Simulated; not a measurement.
# Charge states of Mg_i in Li₆MgBr₈

A Mg interstitial, placed in a void with 6 neighbours (Mg_i) in Li₆MgBr₈ (Fm3̄m), in a supercell of 60 atoms. The energies are r²SCAN results of an electronic-structure code, at geometries from PBEsol. Formation energies are given with chemical potentials of the pure elements. For Mg this is the Mg-rich limit, where the defect costs the least; other conditions shift all charge states alike. The solid line is the lowest formation energy, dotted lines continue each charge state, and the slope is the charge.

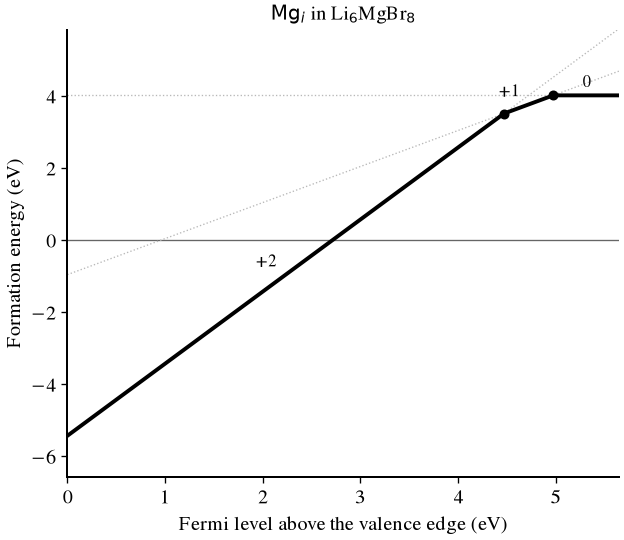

**Which charge state is the lowest with the Fermi level 2.3 eV above the valence edge, and what does the defect cost there?** +2, at −0.83 eV.

**Where is the level ε(+1/0)?** 4.97 eV above the valence edge, which is 0.67 eV below the conduction edge.

**Does it act as a donor or an acceptor when the Fermi level is in the middle of the gap?** As a donor: it is positively charged.

Where a line runs below zero the crystal would take up the defect until the Fermi level has moved. Charge states from +2 to −1 were run. In charge state −1 carriers would sit in a band of the host, so it is left out. Only this site was run; in some charge states another one may be lower. Charged states carry corrections for the periodic images and the potential's zero, of up to 0.99 eV. The gap is 5.65 eV in r²SCAN, as a rule still less than the measured one. The host's structure is taken as given; whether Li₆MgBr₈ has it at room conditions isn't tested.

Unless a measurement is named, the values are calculated.

Wall times in the study that this comes from, which may hold more runs than are used here, all on 4 threads of Arm Neoverse V1, shared host:

| run | level | formula | atoms | charge | k-mesh | cutoff | wall time |
| --- | --- | --- | --- | --- | --- | --- | --- |
| SCF and fields at the nuclei | r2SCAN, spin-polarised | Li24Mg5Br32 | 61 | -1 | 1×1×1 | 500 eV | 2.2 min |
| SCF | r2SCAN | Li24Mg5Br32 | 61 | 0 | 1×1×1 | 500 eV | 45 s |
| SCF and fields at the nuclei | r2SCAN, spin-polarised | Li24Mg5Br32 | 61 | +1 | 1×1×1 | 500 eV | 2.2 min |
| SCF | r2SCAN | Li24Mg5Br32 | 61 | +2 | 1×1×1 | 500 eV | 41 s |
| SCF | r2SCAN | Li6MgBr8 | 60 | 0 | 1×1×1 | 500 eV | 22 s |
| SCF and bands | r2SCAN | Li6MgBr8 | 15 | 0 | 5×5×5 | 500 eV | 30 s |
| place-levels (post-processing) | r2SCAN | Li24Mg5Br32 | 61 | 0 | – | – | 0.31 s |

Each time is that of one step. Some steps read the files of earlier runs, which need not all be listed here.
